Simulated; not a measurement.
## H_O in SiBi2O5 (Cmc2_1): charge-transition levels and formation energies

Wanted: the transition levels of a hydrogen on a lattice site in SiBi2O5 (Cmc2_1), from a cell of 64 host atoms with 1 O taken out and 1 H put in.

Program: an electronic-structure code. Level of theory: place-levels on PBEsol runs: charge-transition levels and formation energies with image-charge correction and potential alignment at the atomic sites. Results are calculated unless marked as measured.

## (1) Starting point

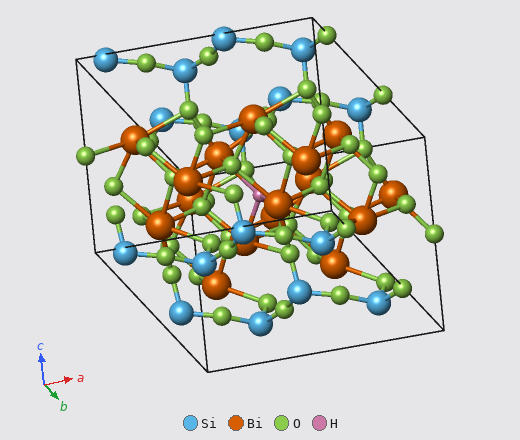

Start, viewed from a free direction; silicon blue, bismuth orange, oxygen green, hydrogen pink. Some periodic images of atoms are drawn too.

The cell holds 64 atoms: 8 Si, 16 Bi, 39 O and 1 H. Cell: a = 10.655 Å, b = 10.961 Å, c = 8.065 Å, α = 109.9°, β = 90.0°, γ = 90.0°. It derives from SiBi2O5 (space group Cmc2_1). Nearest the centre at fractional (0.492, 0.621, 0.501): H23 at 0.00 Å, Bi22 at 2.18 Å, Bi36 at 2.26 Å, Bi19 at 2.31 Å, Bi53 at 2.49 Å, O57 at 2.67 Å, O25 at 2.67 Å, O26 at 2.74 Å.

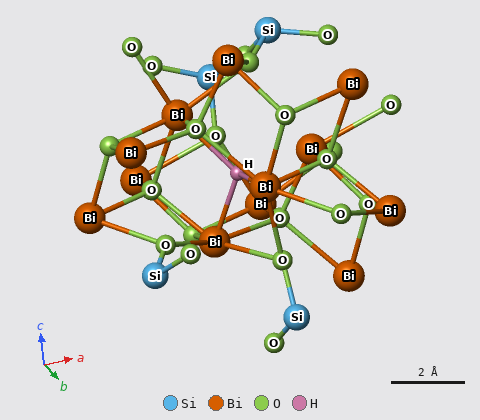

The atoms within 5 Å of the centre.

Screening for the image-charge correction: ε∞ = (4.57, 5.22, 5.26), ε0 = (17.71, 36.94, 38.67), computed on the host (DFPT, PBEsol).

The cell's shortest repeat is 8.1 Å.

## (2) Charge states

A transition level is the Fermi level at which two charge states cost the same, so each charge needs its own total energy, at its own relaxed structure.

Each atom starts 0.08 Å or so off its site in a random direction. Forces are taken at one point at (¼, ¼, ¼). The cell holds 1 electron more than the neutral one, with a uniform background that keeps it neutral on the whole.

One state's input; the others differ in charge, spin, start and seed, and in occupations where the table says so.

File qm1.relax/input.yaml:

```yaml
crystal:
  lattice:
    - [0.0, 0.0, -10.65471664]
    - [0.0, 10.96114708, 0.0]
    - [7.58560183, -2.74028677, 0.0]
  atoms:
    - { symbol: Si, position: [0.09979306, 0.16058631, 0.0] }
    - { symbol: Si, position: [0.34979306, 0.33941369, 0.0] }
[... 5 atom lines left out ...]
    - { symbol: O, position: [0.24242839, 0.3793225, 0.49905123] }
[... 1 atom line left out ...]
    - { symbol: O, position: [0.49242839, 0.37020311, 0.49905123] }
[... 1 atom line left out ...]
    - { symbol: O, position: [0.33770652, 0.45900433, 0.18380019] }
[... 5 atom lines left out ...]
    - { symbol: Si, position: [0.34979306, 0.83941369, 0.0] }
    - { symbol: Bi, position: [0.37758924, 0.52779022, 0.66926942] }
[... 2 atom lines left out ...]
    - { symbol: Bi, position: [0.37758924, 0.69315551, 0.33073058] }
    - { symbol: H, position: [0.49242839, 0.6206775, 0.50094877] }
    - { symbol: O, position: [0.24242839, 0.8793225, 0.49905123] }
    - { symbol: O, position: [0.24242839, 0.62979689, 0.50094877] }
    - { symbol: O, position: [0.49242839, 0.87020311, 0.49905123] }
[... 2 atom lines left out ...]
    - { symbol: O, position: [0.48575963, 0.76527088, 0.0] }
[... 2 atom lines left out ...]
    - { symbol: O, position: [0.33770652, 0.86710423, 0.81619981] }
[... 3 atom lines left out ...]
    - { symbol: Bi, position: [0.62758924, 0.47220978, 0.33073058] }
[... 3 atom lines left out ...]
    - { symbol: O, position: [0.74242839, 0.3793225, 0.49905123] }
[... 8 atom lines left out ...]
    - { symbol: Si, position: [0.59979306, 0.66058631, 0.0] }
[... 3 atom lines left out ...]
    - { symbol: Bi, position: [0.62758924, 0.80684449, 0.66926942] }
[... 2 atom lines left out ...]
    - { symbol: O, position: [0.74242839, 0.8793225, 0.49905123] }
    - { symbol: O, position: [0.74242839, 0.62979689, 0.50094877] }
[... 1 atom line left out ...]
    - { symbol: O, position: [0.58770652, 0.54099567, 0.81619981] }
[... 3 atom lines left out ...]
    - { symbol: O, position: [0.58770652, 0.63289577, 0.18380019] }
    - { symbol: O, position: [0.83770652, 0.86710423, 0.81619981] }
  host:
    repeats: [2, 2, 1]
    atoms:
      - { symbol: Si, position: [0.19958612, 0.32117263, 0.0] }
      - { symbol: Si, position: [0.69958612, 0.67882737, 0.0] }
      # ... 14 more atoms of the perfect host
total_charge: -1
basis:
  ecutwfc: 420
  xc_grid: 2
hamiltonian:
  xc: pbesol
kpoints:
  mp_grid: { grid: [1, 1, 1], shift: [0.25, 0.25, 0.25] }
scf:
  occupations: { method: fixed }
  max_iter: 100
output:
  forces: true
  charged_corrections:
    epsilon: [4.57, 5.22, 5.26]
    static_epsilon: [17.71, 36.94, 38.67]
    defect_position: [0.492498, 0.619727, 0.500303]
relax:
  f_tol: 0.02
  max_steps: 80
  random_displacement: { amplitude: 0.08, seed: 5927 }
checkpoint:
  write: "../qm1.relax.run"
  compress: false
  write_wavefunctions: true
  write_every: 100000
```

Launch:

```bash
dft run input.yaml --threads 4 --pin off --max-ram 6594MiB --backend cpu --events-out ev --progress --plain --runs-dir out
```

The run of this state that the levels use, under PBEsol:

File qm1.point/input.yaml:

```yaml
crystal:
  checkpoint: "../qm1.relax.run"
  host: checkpoint
total_charge: -1
basis:
  ecutwfc: 420
  xc_grid: 2
hamiltonian:
  xc: pbesol
kpoints:
  mp_grid: { grid: [1, 1, 1], shift: [0.25, 0.25, 0.25] }
scf:
  occupations: { method: fixed }
  max_iter: 100
output:
  forces: true
  eigenvalues: true
  charged_corrections:
    epsilon: [4.57, 5.22, 5.26]
    static_epsilon: [17.71, 36.94, 38.67]
    defect_position: [0.492498, 0.619727, 0.500303]
  eigenstates: { localisation: true }
  populations: true
  band_densities: [{ bands: [v1, v1] }, { bands: [c1, c1] }]
  write_density: true
  write_potential: true
  volumetric_format: npy
checkpoint:
  read: "../qm1.relax.run"
  write: "../qm1.point.run"
  compress: false
  write_wavefunctions: false
  write_every: 100000
```

Relaxations under PBEsol at one point at (¼, ¼, ¼); times on 4 threads of Intel Xeon 6975P-C (Granite Rapids), shared host:

```csv
charge,moment (μB),occupations,outcome,steps,largest displacement against the far atoms (Å),time
−1,0,fixed,converged,10,0.16,55 s
0,1,fixed,converged,12,0.18,2.1 min
+1,0,fixed,converged,12,0.19,66 s
+2,1,fixed,converged,13,0.19,2.9 min
```

Single points under PBEsol at one point at (¼, ¼, ¼); times on 4 threads of Intel Xeon 6975P-C (Granite Rapids), shared host:

```csv
charge,moment (μB),occupations,outcome,time
−1,0,fixed,converged,6.1 s
0,1,fixed,converged,18 s
+1,0,fixed,converged,6 s
+2,1,fixed,converged,16 s
```

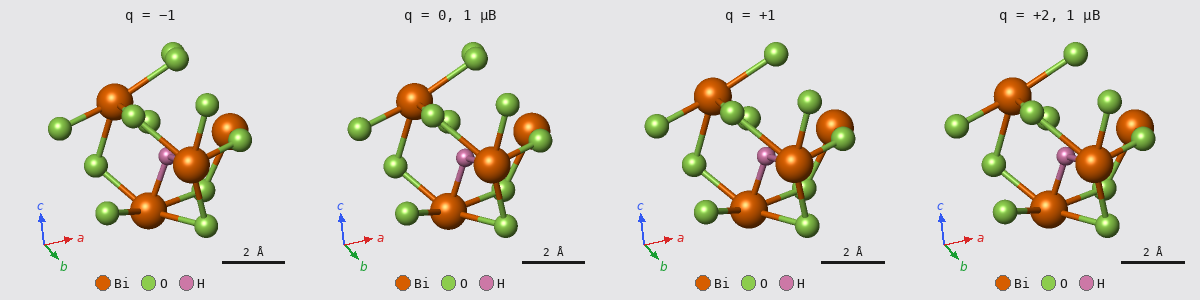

The structures near the centre after relaxation with PBEsol, by charge. Bonds to atoms that aren't drawn are left out.

Distances (Å) from H23 to the nearest atoms after relaxation with PBEsol:

```csv
charge,moment (μB),1.,2.,3.,4.,5.,6.
−1,0,Bi 2.04,Bi 2.42,Bi 2.48,Bi 2.52,O 2.56,O 2.63
0,1,Bi 2.02,Bi 2.32,Bi 2.47,O 2.54,O 2.68,O 2.69
+1,0,Bi 1.99,Bi 2.32,Bi 2.55,O 2.58,O 2.66,O 2.67
+2,1,Bi 1.99,Bi 2.31,Bi 2.55,O 2.58,O 2.67,O 2.67
```

## (3) Levels against the band edges, PBEsol

A charged cell interacts with its images and the background, and its potential has another zero than the host's. place-levels removes the first by a point-charge model, screened by the static dielectric constant since the ions have relaxed around the charge, and the second by comparing potentials at atoms far from the defect.

The host is a run of the defect-free crystal in the same cutoffs, grids and k-points, so that basis and sampling errors cancel in part in the differences. The host is run in a cell of 32 atoms on a matching mesh. Its band edges are searched through the zone by a band path, so the gap is smaller than, or equal to, that on the mesh. Chemical potentials are energies per atom of O (O2 molecule) and H (H2 molecule), run with the same functional and cutoff.

File levels.point.yaml:

```yaml
host:
  run: host.point.run
states: [qm1.point.run, q0_M1.point.run, qp1.point.run, qp2_M1.point.run]
geometry_from:
  qm1.point.run: qm1.relax.run
  q0_M1.point.run: q0_M1.relax.run
  qp1.point.run: qp1.relax.run
  qp2_M1.point.run: qp2_M1.relax.run
  host.point.run: host.relax.run
chemical_potentials:
  O:
    energy: -558.282649
    dataset: "<sha256 of the dataset>"
  H:
    energy: -15.609288
    dataset: "<sha256 of the dataset>"
```

Launch:

```bash
dft place-levels levels.point.yaml -- --threads 4 --pin off --max-ram 6594MiB
```

Numbers of over 12 decimals in the logs are rounded to 6 here.

Output:

```text
[... repeated set-up lines and file paths are left out, and long positions are rounded to six places ...]
(+2/+1) 0.008 eV beneath the valence edge (-0.301 eV without the band-filling correction), in the valence band
(+1/0) 2.783 eV above the valence edge (+3.025 eV without the band-filling correction), in the conduction band
(0/-1) 2.826 eV above the valence edge (+3.090 eV without the band-filling correction), in the conduction band
formation energy of charge +2: +1.435 eV with the Fermi level at the valence edge
formation energy of charge +1: +1.428 eV with the Fermi level at the valence edge
formation energy of charge 0: +4.211 eV with the Fermi level at the valence edge
formation energy of charge -1: +7.037 eV with the Fermi level at the valence edge
  edges by pbesol, gap 2.708 eV; the host is sampled to repeats of 13.36 Å
  the defect's cells are sampled to repeats of 13.36 Å, like sampling
  charge +2: -222769.6666 eV with its correction of -0.030 eV, at epsilon [17.71, 36.94, 38.67], aligned at sites: -0.1604 eV, mean over 46 atomic sites at or beyond 4.03 Å from the host's site at [0.4926, 0.6208, 0.5011] by the defect at [0.4925, 0.6197, [...]
  charge +1: -222761.4424 eV with its correction of -0.036 eV, at epsilon [17.71, 36.94, 38.67], aligned at sites: -0.1087 eV, mean over 46 atomic sites at or beyond 4.03 Å from the host's site at [0.4926, 0.6208, 0.5011] by the defect at [0.4925, 0.6197, [...]
  charge 0: +0.000 eV for its dipole among its images, +0.025 omitted
  charge -1: -222738.2775 eV with its correction of +0.141 eV, at epsilon [17.71, 36.94, 38.67], aligned at sites: -0.0681 eV, mean over 46 atomic sites at or beyond 4.03 Å from the host's site at [0.4926, 0.6208, 0.5011] by the defect at [0.4925, 0.6197, [...]
  of states[3] (qp2_M1.point.run): how wide its charge is, is not read beside other atoms or cores, and a band state would take no correction. [...]
  of states[2] (qp1.point.run): how wide its charge is, is not read beside other atoms or cores, and a band state would take no correction. [...]
  of states[1] (q0_M1.point.run): a band-filling correction moves a carrier to the host's band edge, which changes its energy by -0.242 eV; its displacements don't fall off away from the defect: farther atoms stand 0.033 Å off the host's places. [...]
  of states[0] (qm1.point.run): how wide its charge is, is not read beside other atoms or cores, and a band state would take no correction. [...]
```

Elapsed: 0.17 s, on 4 threads of Intel Xeon 6975P-C (Granite Rapids), shared host.

Levels between the charges placed, in eV above the valence top:

```csv
,gap (eV),(+2/+1),(+1/0),(0/−1)
PBEsol,2.71,-0.01,2.78,2.83
```

Corrections by state:

```csv
charge,moment (μB),image terms and alignment (eV),band filling (eV),ε used,"over the lowest of its charge, as the program ranks them, band filling apart (eV)"
+2,1.0,-0.030,-0.293,"principal values (17.71, 36.94, 38.67)",0.000
+1,0.0,-0.036,-,"principal values (17.71, 36.94, 38.67)",0.000
0,1.0,0.000,-0.242,-,0.000
−1,0.0,0.141,-0.506,"principal values (17.71, 36.94, 38.67)",0.000
```

From the program's caveats on the states, each cut to its opening words:

- charge +2 (1 μB), +1, −1: how wide its charge is, is not read beside other atoms or cores, and a band state would take no correction
- charge +2 (1 μB): a band-filling correction moves a carrier to the host's band edge, which changes its energy by -0.293 eV
- charge +2 (1 μB): its displacements don't fall off away from the defect: farther atoms stand 0.044 Å off the host's places
- charge +1: its displacements don't fall off away from the defect: farther atoms stand 0.039 Å off the host's places
- charge 0 (1 μB): a band-filling correction moves a carrier to the host's band edge, which changes its energy by -0.242 eV
- charge 0 (1 μB): its displacements don't fall off away from the defect: farther atoms stand 0.033 Å off the host's places
- charge −1: a band-filling correction moves a carrier to the host's band edge, which changes its energy by -0.506 eV
- charge −1: its displacements don't fall off away from the defect: farther atoms stand 0.034 Å off the host's places

Chemical potentials of the elements' reference phases, run alike. Formation energies (elemental references), with the Fermi level at the valence top and at the conduction bottom (gap 2.71 eV):

```csv
charge,at valence top (eV),at conduction bottom (eV),correction included (eV)
+2,1.44,6.85,-0.32
+1,1.43,4.14,-0.04
0,4.21,4.21,-0.24
−1,7.04,4.33,-0.36
```

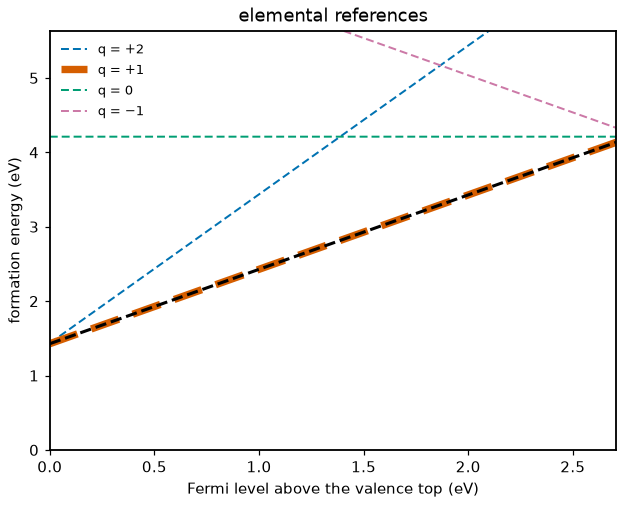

Formation energy against Fermi level; the thick line follows the lowest charge state.

Charge +1 is the lowest state across the whole gap, so no transition level lies in it.

## (4) Another choice

The levels are placed again with one choice changed, to see how much they rest on it.

levels.try0.yaml is levels.point.yaml with these lines changed:

```diff
+epsilon: [4.57, 5.22, 5.26]
+static_epsilon: [4.57, 5.22, 5.26]
```

Launch:

```bash
dft place-levels levels.try0.yaml -- --threads 4 --pin off --max-ram 6594MiB
```

Output:

```text
[...]
formation energy of charge +2: +1.675 eV with the Fermi level at the valence edge
formation energy of charge +1: +1.667 eV with the Fermi level at the valence edge
formation energy of charge 0: +4.450 eV with the Fermi level at the valence edge
formation energy of charge -1: +7.237 eV with the Fermi level at the valence edge
  edges by pbesol, gap 2.708 eV; the host is sampled to repeats of 13.36 Å
[... the lines on each state left out ...]
```

Run time: 0.16 s. Hardware: 4 threads of Intel Xeon 6975P-C (Granite Rapids), shared host.

The change: the electronic dielectric constant for relaxed ions.

Levels in eV above the valence top; the changed ones are not the defect's:

```csv
,gap (eV),(+2/+1),(+1/0),(0/−1)
changed,2.71,-0.01,2.78,2.79
as set up,2.71,-0.01,2.78,2.83
```

The largest shift is 0.04 eV, band-filling terms included.

## (5) Summary of results

| Quantity | Value |
| --- | --- |
| gap of the host | 2.71 eV (PBEsol) |
| level (plus 2/plus 1) | 0.01 eV below the valence top (-0.30 eV above the valence top without the band-filling term) |
| level (plus 1/0) | 2.78 eV above the valence top, past the conduction bottom (3.02 eV above the valence top without the band-filling term) |
| level (0/minus 1) | 2.83 eV above the valence top, past the conduction bottom (3.09 eV above the valence top without the band-filling term) |
| lowest of the charges placed, just above the valence top (0.02 eV) | +1 |
| lowest of the charges placed, just below the conduction bottom (0.02 eV) | +1 |
| lowest formation energy at mid-gap of the charges run, elemental references | 2.78 eV |

Of the charges placed (−1, 0, +1 and +2), +1 is the lowest from 0.02 eV above the valence top to 0.02 eV below the conduction bottom, a gap of 2.71 eV. States placed: +2 at 1 μB; +1 at 0 μB; 0 at 1 μB; −1 at 0 μB. Other spin states or structures, where not listed, weren't placed. The program finds carriers beyond a band edge of the host and adds a band-filling term at charge −1 (-0.51 eV), 0 (-0.24 eV) and +2 (-0.29 eV); steps to such a charge show no bound level, and a defect level inside a band would be read the same way. H is taken at its element; compounds, which aren't counted here, bound the chemical potentials and would shift these formation energies. Charge −1 ran without spin polarisation alone, with filled and empty levels under 1 eV apart; a triplet, if lower, would move its levels. Limits: one k-point off the zone centre stands for the whole zone; the images are only 8.1 Å apart; PBEsol makes the gap too small and tends to spread out bound carriers; where a gas molecule sets a chemical potential or the host's formation energy, its binding is uncorrected; spin–orbit coupling, which can matter with heavy atoms, is left out.

[Logs are printed without paths, hosts, clocks, repeated set-up lines and the standing remarks that a program may print on its own settings, such as how far it seeks lower states.]

[Hosts, paths, dates, database ids (printed as entryN), source tags and the programs' standing remarks are cut or masked in the printed files.]

[Where a table of states has a column of steps, it counts the stored structures, which are thinned; the runs took as many ionic steps or more.]

[A defect's name tells the site on which it was built; relaxed atoms can leave that site.]

[For some hosts the program warned that the k-mesh of the response run may be too coarse for force constants and the static dielectric constant; such warnings are not shown here.]
